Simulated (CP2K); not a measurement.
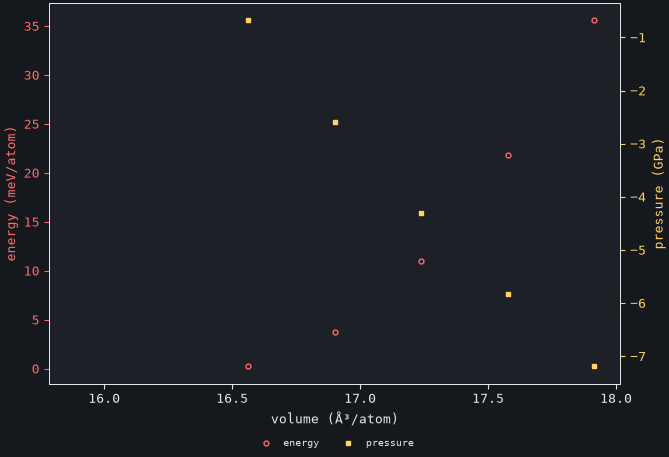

The plot gives the computed energy and pressure against volume for SrO, space group Fm-3m (No. 225).

Cell as given: a = 3.629 Å, b = 3.629 Å, c = 3.629 Å, α = 60.00°, β = 60.00°, γ = 60.00°; 2 atoms.

Computed with CP2K 2026.2: DFT in Gaussian orbitals with a plane-wave density, no spin polarisation; energies at scaled volumes of the given cell, shape and fractions fixed, counted from the fit's minimum, third-order Birch-Murnaghan fit. Level: LDA.

k mesh 9×9×9; occupations Fermi–Dirac; smearing width 0.0259 eV; potentials GTH PADE with UZH TZVP basis; density cutoff 8163 eV; program settings ngrids 5, basis sets Sr TZVP-MOLOPT-PBE-GTH-q10, basis sets O TZVP-MOLOPT-PBE-GTH-q6, cutoff ry 600 Ry, rel cutoff ry 60 Ry.

The points at volume 15.89 Å³/atom and 16.23 Å³/atom are left out of the plot. What values does the calculation give there?

```csv
volume (Å³/atom),energy (meV/atom),pressure (GPa)
15.89,6.61,3.87
16.23,1.03,1.47
```

The LDA equation of state behind this (2 atoms in its input) took 2.4 min of wall time on 2 threads of Arm Neoverse V1. The host was shared, so the time is rough.
